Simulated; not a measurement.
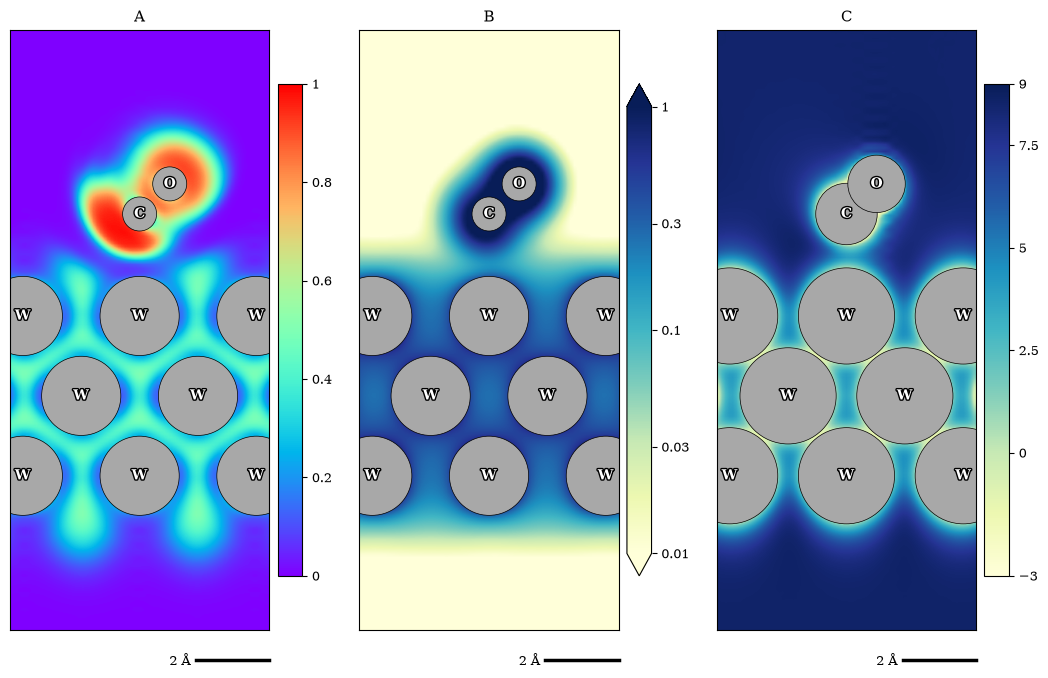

W12CO (slab): 3 fields on the (11̄0) plane of the calculation cell, a cut from vacuum to vacuum, with unlabelled colour scales. Grey discs cover the atomic cores.

Not relaxed (largest force 1.9 eV/Å).

The calculation used an electronic-structure code, DFT PBE, scalar-relativistic, plane waves, PAW.

Match the panels to the quantities (electron localisation function, electrostatic potential energy of an electron and valence pseudo-density).

Answer. Panel A: electron localisation function. Panel B: valence pseudo-density. Panel C: electrostatic potential energy of an electron (low next to the atoms, rising into the space between them).

Cost: the PBE single point behind this (14 atoms in its input) needed 27 s of wall time on 4 threads of Arm Neoverse V1, with a peak memory of 1.7 GiB. The host was shared, so the time is rough. The program was a development build.
